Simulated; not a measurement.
**AlHO (singlet): correlated methods under varied settings at distance Al1–O2 = 1.675 Å**

Aim: run AlHO (singlet) at one geometry under a spread of methods and options, and see what each costs and gives.

Computed with an electronic-structure code, Gaussian basis. Level: the settings change from run to run.

41 further runs of the same task are left out: 24 for a known fault of the program, 12 that didn't finish, 5 set aside as unsound or not needed.

### Step 1. The geometry

The geometry derives from a PBE0/def2-TZVP stationary point (not a proven minimum). One bond is set to the value named and the two fragments are kept rigid.

3 atoms, charge 0, spin multiplicity 1.

Atoms are counted from 1 here; the program's logs count them from 0.

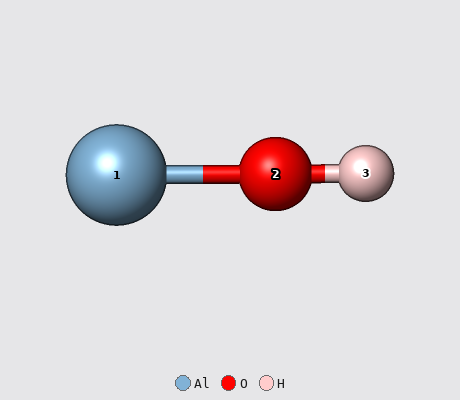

The structure; aluminium light blue, oxygen red, hydrogen pink; atoms are numbered from 1 in the order of the file.

### Step 2. BCCD/6-31G

The input, in.yaml:

```yaml
crystal:
  periodic: [false, false, false]
  atoms:
    - {symbol: Al, position_ang: [0.000000, 0.000000, 1.432992]}
    - {symbol: O, position_ang: [0.000000, 0.000000, -0.241478]}
    - {symbol: H, position_ang: [0.000000, 0.000000, -1.191514]}
basis:
  gaussian: {orbitals: 6-31G}
magnetization: {spin_polarized: true, initial_magnetization: 0}
hamiltonian: {xc: {name: PBE0}}
correlation: {method: bccd, electrons: outside_noble_gas}
scf: {lower_state_search: full}
output: {forces: true}
```

Launch:

```
> dft run in.yaml --threads 1 --pin off --events-out ev --progress --plain --max-ram 2393MiB
```

Log (excerpt; [...] marks lines left out):

```text
Functional definition: PBE0
  name "PBE0"
  cite "Adamo & Barone, J. Chem. Phys. 110, 6158 (1999) doi:10.1063/1.478522"
  cite "Perdew, Burke & Ernzerhof, Phys. Rev. Lett. 77, 3865 (1996) doi:10.1103/PhysRevLett.77.3865"
  parent pbe
[...]
246 factors; integrals over basis functions are off by at most 3.0e-4 eV
[...]
mean field -8654.49668560 eV, -318.0468869673 hartree, gradient 3.5e-6 eV, S^2 0.000000; 0 other end points of the search recorded, 0 dependent functions left out
6 core orbitals not correlated: weight in the atoms' cores, before any rotation towards them, 1.000 or more for the frozen orbitals, at most 0.000 for the correlated occupied ones
reference -8635.57759748 eV, -317.3516233028 hartree; 5, 5 occupied and 13, 13 virtual orbitals, 246 factors
second order -4.44220929 eV of doubles, -0.15401518 eV of singles
cycle   1  -4.36408823 eV  change    2.3e-1 eV  update   1.0e-1
[...]
cycle  11  -4.65714636 eV  change   -3.7e-7 eV  update   6.1e-7
[...]
Total energy: -8640.23474384 eV, -317.5227702746 hartree
Atom 0 at     0.000000     0.000000     1.432992 Å, force     0.000000     0.000000     1.090299 eV/Å
Atom 1 at     0.000000     0.000000    -0.241478 Å, force    -0.000000     0.000000    -0.656342 eV/Å
Atom 2 at     0.000000     0.000000    -1.191514 Å, force    -0.000000    -0.000000    -0.433957 eV/Å
Dipole moment:    -0.000000     0.000000    -0.236482 e Å
```

Wall time 1.7 s (1 thread of Arm Neoverse V1, shared host).

From the report: ⟨S²⟩ of the determinant 0.000 (pure singlet: 0.00); correlation -4.6571 eV; largest double amplitude 0.10.

### Step 3. NEVPT2(4,4)/def2-SVP

The input, in.yaml:

```yaml
crystal:
  periodic: [false, false, false]
  atoms:
    - {symbol: Al, position_ang: [0.000000, 0.000000, 1.432992]}
    - {symbol: O, position_ang: [0.000000, 0.000000, -0.241478]}
    - {symbol: H, position_ang: [0.000000, 0.000000, -1.191514]}
basis:
  gaussian: {orbitals: def2-SVP}
correlation: {method: sc_nevpt2, electrons: valence, active_space: {window: {electrons: 4, orbitals: 4}}}
output: {forces: true}
```

Launched as before.

Log (excerpt; [...] marks lines left out):

```text
Functional definition: HF
  name "HF"
  cite "Fock, Z. Phys. 61, 126 (1930) doi:10.1007/BF01340294"
  parent pbe
[...]
341 factors; integrals over basis functions are off by at most 1.0e-3 eV
[...]
mean field -8633.21042956 eV, -317.2646314862 hartree, gradient 1.4e-6 eV, S^2 0.000000; 0 other end points of the search recorded, 0 dependent functions left out
reference -8633.21042956 eV, -317.2646314862 hartree; 11, 11 occupied and 26, 26 virtual orbitals, 341 factors
state -8634.46763832 eV, -317.3108330558 hartree
state -8634.46763832 eV, -317.3108330558 hartree; corrected -8639.29973592 eV, -317.4884093675 hartree
state -8634.11650017 eV, -317.2979289670 hartree
state -8634.11650017 eV, -317.2979289670 hartree; corrected -8639.59415180 eV, -317.4992289514 hartree
state -8634.11650017 eV, -317.2979289670 hartree; corrected -8639.59415180 eV, -317.4992289514 hartree
state -8633.93956045 eV, -317.2914265519 hartree
state -8633.93956045 eV, -317.2914265519 hartree; corrected -8639.69973337 eV, -317.5031090024 hartree
state -8633.93956045 eV, -317.2914265519 hartree; corrected -8639.69973337 eV, -317.5031090024 hartree
[...]
WARN: the results are in doubt because another end's mean lies 0.528 eV lower, and its corrected mean 0.400 eV higher
Total energy: -8639.69973337 eV, -317.5031090024 hartree
Atom 0 at     0.000000     0.000000     1.432992 Å, force     0.000000     0.000000     0.264615 eV/Å
Atom 1 at     0.000000     0.000000    -0.241478 Å, force    -0.000000     0.000000    -0.151757 eV/Å
Atom 2 at     0.000000     0.000000    -1.191514 Å, force     0.000000    -0.000000    -0.112859 eV/Å
Dipole moment:     0.000000    -0.000000    -0.314192 e Å
In doubt: another end's mean lies 0.528 eV lower, and its corrected mean 0.400 eV higher
```

Run time: 2.6 s. Hardware: 1 thread of Arm Neoverse V1, shared host.

From the report: 10 determinants; active occupations 2.00, 1.90, 0.05, 0.05. The program marks this result as in doubt; its last lines say why.

### Step 4. HF/6-31G*

The input, in.yaml:

```yaml
crystal:
  periodic: [false, false, false]
  atoms:
    - {symbol: Al, position_ang: [0.000000, 0.000000, 1.432992]}
    - {symbol: O, position_ang: [0.000000, 0.000000, -0.241478]}
    - {symbol: H, position_ang: [0.000000, 0.000000, -1.191514]}
basis:
  gaussian: {orbitals: "6-31G*"}
magnetization: {spin_polarized: true, initial_magnetization: 0}
hamiltonian: {xc: hf}
accuracy: high
output: {orbitals: {seedname: orbitals}}
```

Launched as before.

Log:

```text
Functional definition: HF
  name "HF"
  cite "Fock, Z. Phys. 61, 126 (1930) doi:10.1007/BF01340294"
  parent pbe
  exchange = exact_x
  correlation = 0
613 factors; integrals over basis functions are off by at most 3.6e-9 eV
mean field evaluation 1: about -8633.5554 eV, gradient 2.7e1 eV
mean field evaluation 2: about -8633.5729 eV, gradient 2.7e1 eV
mean field evaluation 4: about -8636.3755 eV, gradient 1.2e0 eV
mean field evaluation 8: about -8636.3963 eV, gradient 1.7e-3 eV
mean field evaluation 16: about -8636.1586 eV, gradient 1.5e0 eV
mean field evaluation 32: about -8629.0838 eV, gradient 1.1e1 eV
mean field -8636.39627011 eV, -317.3817089668 hartree, gradient 3.1e-8 eV, S^2 0.000000; 0 other end points of the search recorded, 0 dependent functions left out
reference -8636.39627011 eV, -317.3817089668 hartree; 11, 11 occupied and 25, 25 virtual orbitals, 613 factors
Total energy: -8636.39627011 eV, -317.3817089668 hartree
```

Run time: 0.36 s. Hardware: 1 thread of Arm Neoverse V1, shared host.

From the report: ⟨S²⟩ of the determinant 0.000 (pure singlet: 0.00).

### Step 5. CCSDT on RHF/cc-pVDZ

The input, in.yaml:

```yaml
crystal:
  periodic: [false, false, false]
  atoms:
    - {symbol: Al, position_ang: [0.000000, 0.000000, 1.432992]}
    - {symbol: O, position_ang: [0.000000, 0.000000, -0.241478]}
    - {symbol: H, position_ang: [0.000000, 0.000000, -1.191514]}
basis:
  gaussian: {orbitals: cc-pVDZ}
magnetization: {spin_polarized: false}
correlation: {method: ccsdt, electrons: valence}
scf: {lower_state_search: light}
```

Launched as before.

Log (excerpt; [...] marks lines left out):

```text
Functional definition: HF
  name "HF"
  cite "Fock, Z. Phys. 61, 126 (1930) doi:10.1007/BF01340294"
  parent pbe
[...]
637 factors; integrals over basis functions are off by at most 1.8e-7 eV
[...]
mean field -8637.04149919 eV, -317.4054206982 hartree, gradient 1.4e-6 eV, S^2 0.000000; 0 other end points of the search recorded, 0 dependent functions left out
6 core orbitals not correlated: weight in the atoms' cores, before any rotation towards them, 1.000 or more for the frozen orbitals, at most 0.000 for the correlated occupied ones
reference -8637.04149919 eV, -317.4054206982 hartree; 5, 5 occupied and 26, 26 virtual orbitals, 637 factors
second order -6.45417373 eV of doubles, -0.00000000 eV of singles
cycle   1  -6.59929255 eV  change   -1.5e-1 eV  update   9.4e-2
[...]
cycle  14  -7.06000154 eV  change    1.1e-6 eV  update   9.5e-7
Total energy: -8644.10150073 eV, -317.6648709695 hartree
```

It took 1.4 s on 1 thread of Arm Neoverse V1, shared host.

From the report: correlation -7.0600 eV; T1 0.019; largest double amplitude 0.11.

### Step 6. CCSD(T) on UHF/6-31G*

The input, in.yaml:

```yaml
crystal:
  periodic: [false, false, false]
  atoms:
    - {symbol: Al, position_ang: [0.000000, 0.000000, 1.432992]}
    - {symbol: O, position_ang: [0.000000, 0.000000, -0.241478]}
    - {symbol: H, position_ang: [0.000000, 0.000000, -1.191514]}
basis:
  gaussian: {orbitals: "6-31G*"}
magnetization: {spin_polarized: true, initial_magnetization: 0}
correlation: {method: ccsd_t, electrons: outside_noble_gas}
accuracy: high
scf: {omitted_lower_state_checks: [cluster_reference]}
output: {forces: true}
```

Same command.

Log (excerpt; [...] marks lines left out):

```text
Functional definition: HF
  name "HF"
  cite "Fock, Z. Phys. 61, 126 (1930) doi:10.1007/BF01340294"
  parent pbe
[...]
613 factors; integrals over basis functions are off by at most 3.6e-9 eV
[...]
mean field -8636.39627011 eV, -317.3817089668 hartree, gradient 3.1e-8 eV, S^2 0.000000; 4 other end points of the search recorded, 0 dependent functions left out
6 core orbitals not correlated: weight in the atoms' cores, before any rotation towards them, 1.000 or more for the frozen orbitals, at most 0.000 for the correlated occupied ones
reference -8636.39627011 eV, -317.3817089668 hartree; 5, 5 occupied and 25, 25 virtual orbitals, 613 factors
second order -6.20757859 eV of doubles, -0.00000000 eV of singles
cycle   1  -6.34193209 eV  change   -1.3e-1 eV  update   8.6e-2
[...]
cycle  20  -6.62276978 eV  change   7.0e-10 eV  update  3.6e-10
perturbative correction -0.12926855 eV, -0.0047505316 hartree
[...]
Total energy: -8643.14830844 eV, -317.6298417988 hartree
Atom 0 at     0.000000     0.000000     1.432992 Å, force     0.000000    -0.000000     0.459376 eV/Å
Atom 1 at     0.000000     0.000000    -0.241478 Å, force     0.000000    -0.000000     0.074860 eV/Å
Atom 2 at     0.000000     0.000000    -1.191514 Å, force    -0.000000     0.000000    -0.534236 eV/Å
Dipole moment:    -0.000000     0.000000    -0.312880 e Å
Checks for a lower state left out: cluster_reference
```

Run time: 2.6 s. Hardware: 1 thread of Arm Neoverse V1, shared host.

From the report: ⟨S²⟩ of the determinant 0.000 (pure singlet: 0.00); correlation -6.7520 eV; T1 0.019; largest double amplitude 0.10.

### Step 7. CCSDT(Q)/6-31G

The input, in.yaml:

```yaml
crystal:
  periodic: [false, false, false]
  atoms:
    - {symbol: Al, position_ang: [0.000000, 0.000000, 1.432992]}
    - {symbol: O, position_ang: [0.000000, 0.000000, -0.241478]}
    - {symbol: H, position_ang: [0.000000, 0.000000, -1.191514]}
basis:
  gaussian: {orbitals: 6-31G}
magnetization: {spin_polarized: false}
hamiltonian: {xc: {name: r2SCAN}}
correlation: {method: ccsdt_q, electrons: all}
scf: {lower_state_search: off}
```

Launched as before.

Log (excerpt; [...] marks lines left out):

```text
Functional definition: r2SCAN
  name "r2SCAN"
  cite "Furness, Kaplan, Ning, Perdew & Sun, J. Phys. Chem. Lett. 11, 8208 (2020) doi:10.1021/acs.jpclett.0c02405"
  cite "Furness, Kaplan, Ning, Perdew & Sun, J. Phys. Chem. Lett. 11, 9248 (2020) doi:10.1021/acs.jpclett.0c03077"
  parent r2scan
[...]
436 factors; integrals over basis functions are off by at most 1.1e-7 eV
[...]
mean field -8657.98887997 eV, -318.1752227432 hartree, gradient 4.0e-7 eV, S^2 0.000000; 0 other end points of the search recorded, 0 dependent functions left out
reference -8635.51703310 eV, -317.3493976027 hartree; 11, 11 occupied and 13, 13 virtual orbitals, 436 factors
second order -4.62658956 eV of doubles, -0.23285122 eV of singles
cycle   1  -4.54084275 eV  change    3.1e-1 eV  update   1.1e-1
[...]
cycle  12  -4.96357401 eV  change   -1.3e-6 eV  update   2.4e-6
perturbative correction -0.02299664 eV, -0.0008451109 hartree
Total energy: -8640.50360375 eV, -317.5326506940 hartree
Checks for a lower state left out: stability, starts, cluster_reference, orbital_swaps, neighbouring_geometries, increment
```

Run time: 4.3 s. Hardware: 1 thread of Arm Neoverse V1, shared host.

From the report: correlation -4.9866 eV; T1 0.009; largest double amplitude 0.10. The orbitals are Kohn-Sham ones, so correlation energy and T1 don't compare with those on Hartree-Fock orbitals.

### Step 8. MP2 on RHF/6-31G

Changes to in.yaml since step 7:

```diff
@@ -9,4 +9,3 @@
 magnetization: {spin_polarized: false}
-hamiltonian: {xc: {name: r2SCAN}}
-correlation: {method: ccsdt_q, electrons: all}
-scf: {lower_state_search: off}
+correlation: {method: mp2, electrons: valence}
+output: {forces: true}
```

Same command.

Log (excerpt; [...] marks lines left out):

```text
Functional definition: HF
  name "HF"
  cite "Fock, Z. Phys. 61, 126 (1930) doi:10.1007/BF01340294"
  parent pbe
[...]
246 factors; integrals over basis functions are off by at most 3.0e-4 eV
[...]
mean field -8635.81782677 eV, -317.3604515661 hartree, gradient 3.4e-6 eV, S^2 0.000000; 0 other end points of the search recorded, 0 dependent functions left out
6 core orbitals not correlated: weight in the atoms' cores, before any rotation towards them, 1.000 or more for the frozen orbitals, at most 0.000 for the correlated occupied ones
reference -8635.81782677 eV, -317.3604515661 hartree; 5, 5 occupied and 13, 13 virtual orbitals, 246 factors
second order -4.14643437 eV of doubles, -0.00000000 eV of singles
[...]
Total energy: -8639.96426113 eV, -317.5128302185 hartree
Atom 0 at     0.000000     0.000000     1.432992 Å, force     0.000000     0.000000     1.112012 eV/Å
Atom 1 at     0.000000     0.000000    -0.241478 Å, force    -0.000000     0.000000    -0.594287 eV/Å
Atom 2 at     0.000000     0.000000    -1.191514 Å, force     0.000000    -0.000000    -0.517725 eV/Å
Dipole moment:     0.000000     0.000000    -0.310735 e Å
```

It took 0.18 s on 1 thread of Arm Neoverse V1, shared host.

### Step 9. BCCD(T) on UHF/6-31G

Changes to in.yaml since step 8:

```diff
@@ -8,4 +8,3 @@
   gaussian: {orbitals: 6-31G}
-magnetization: {spin_polarized: false}
-correlation: {method: mp2, electrons: valence}
-output: {forces: true}
+magnetization: {spin_polarized: true, initial_magnetization: 0}
+correlation: {method: bccd_t, electrons: valence}
```

The command is unchanged.

Log (excerpt; [...] marks lines left out):

```text
Functional definition: HF
  name "HF"
  cite "Fock, Z. Phys. 61, 126 (1930) doi:10.1007/BF01340294"
  parent pbe
[...]
246 factors; integrals over basis functions are off by at most 3.0e-4 eV
[...]
mean field -8635.81782677 eV, -317.3604515661 hartree, gradient 2.6e-6 eV, S^2 0.000000; 2 other end points of the search recorded, 0 dependent functions left out
6 core orbitals not correlated: weight in the atoms' cores, before any rotation towards them, 1.000 or more for the frozen orbitals, at most 0.000 for the correlated occupied ones
reference -8635.81782677 eV, -317.3604515661 hartree; 5, 5 occupied and 13, 13 virtual orbitals, 246 factors
second order -4.14643435 eV of doubles, -0.00000000 eV of singles
cycle   1  -4.20218631 eV  change   -5.6e-2 eV  update   8.8e-2
[...]
cycle  10  -4.45254997 eV  change    5.6e-7 eV  update   2.2e-6
perturbative correction -0.09680704 eV, -0.0035575932 hartree
Total energy: -8640.36718378 eV, -317.5276373526 hartree
```

Wall time 0.48 s (1 thread of Arm Neoverse V1, shared host).

From the report: ⟨S²⟩ of the determinant 0.000 (pure singlet: 0.00); correlation -4.5494 eV; largest double amplitude 0.10.

### Step 10. CCSD on RHF/6-31G

Changes to in.yaml since step 9:

```diff
@@ -8,3 +8,6 @@
   gaussian: {orbitals: 6-31G}
-magnetization: {spin_polarized: true, initial_magnetization: 0}
-correlation: {method: bccd_t, electrons: valence}
+magnetization: {spin_polarized: false}
+correlation: {method: ccsd, electrons: outside_noble_gas}
+accuracy: high
+scf: {lower_state_search: light}
+output: {forces: true}
```

The command is unchanged.

Log (excerpt; [...] marks lines left out):

```text
Functional definition: HF
  name "HF"
  cite "Fock, Z. Phys. 61, 126 (1930) doi:10.1007/BF01340294"
  parent pbe
[...]
463 factors; integrals over basis functions are off by at most 3.8e-9 eV
[...]
mean field -8635.81804458 eV, -317.3604595707 hartree, gradient 2.0e-8 eV, S^2 0.000000; 0 other end points of the search recorded, 0 dependent functions left out
6 core orbitals not correlated: weight in the atoms' cores, before any rotation towards them, 1.000 or more for the frozen orbitals, at most 0.000 for the correlated occupied ones
reference -8635.81804458 eV, -317.3604595707 hartree; 5, 5 occupied and 13, 13 virtual orbitals, 463 factors
second order -4.14651234 eV of doubles, -0.00000000 eV of singles
cycle   1  -4.20249514 eV  change   -5.6e-2 eV  update   8.8e-2
[...]
cycle  20  -4.47106996 eV  change  -7.7e-10 eV  update  3.5e-10
[...]
Total energy: -8640.28911454 eV, -317.5247683610 hartree
Atom 0 at     0.000000     0.000000     1.432992 Å, force    -0.000000     0.000000     1.119650 eV/Å
Atom 1 at     0.000000     0.000000    -0.241478 Å, force     0.000000    -0.000000    -0.664998 eV/Å
Atom 2 at     0.000000     0.000000    -1.191514 Å, force    -0.000000     0.000000    -0.454653 eV/Å
Dipole moment:     0.000000    -0.000000    -0.243595 e Å
```

Run time: 0.51 s. Hardware: 1 thread of Arm Neoverse V1, shared host.

From the report: correlation -4.4711 eV; T1 0.021; largest double amplitude 0.10.

### Step 11. All runs side by side

Where basis and cores are those of an earlier FCI/6-31G run (-8640.3848 eV), and the state is the same kind, the miss against it is given. † marks a result that the program doubts.

```
                              level         correlated  functions  energy (eV)  from FCI (meV)    time
      BCCD/6-31G (on PBE0 orbitals)  outside noble gas         24   -8640.2347           150.1   1.7 s
             NEVPT2(4,4)/def2-SVP †            valence         37   -8639.6997                   2.6 s
                          HF/6-31G*                            36   -8636.3963                  0.36 s
               CCSDT on RHF/cc-pVDZ            valence         37   -8644.1015                   1.4 s
              CCSD(T) on UHF/6-31G*  outside noble gas         36   -8643.1483                   2.6 s
CCSDT(Q)/6-31G (on r2SCAN orbitals)                all         24   -8640.5036                   4.3 s
                   MP2 on RHF/6-31G            valence         24   -8639.9643           420.6  0.18 s
               BCCD(T) on UHF/6-31G            valence         24   -8640.3672            17.7  0.48 s
                  CCSD on RHF/6-31G  outside noble gas         24   -8640.2891            95.7  0.51 s
```

### Step 12. Summary of results

| quantity | value |
| --- | --- |
| runs | 9 |
| quickest | MP2 on RHF/6-31G, 0.18 s |
| slowest | CCSDT(Q)/6-31G (on r2SCAN orbitals), 4.3 s |

What this shows: Total energies in different bases, with other cores or another treatment of relativity can't be set against each other. CCSDT(Q)/6-31G (on r2SCAN orbitals) took 24 times as long as MP2 on RHF/6-31G; the jobs differ in more than the method. Among the correlated runs with a miss given, it spans +18 to +421 meV. Cores frozen from Kohn-Sham orbitals shift the total energy.
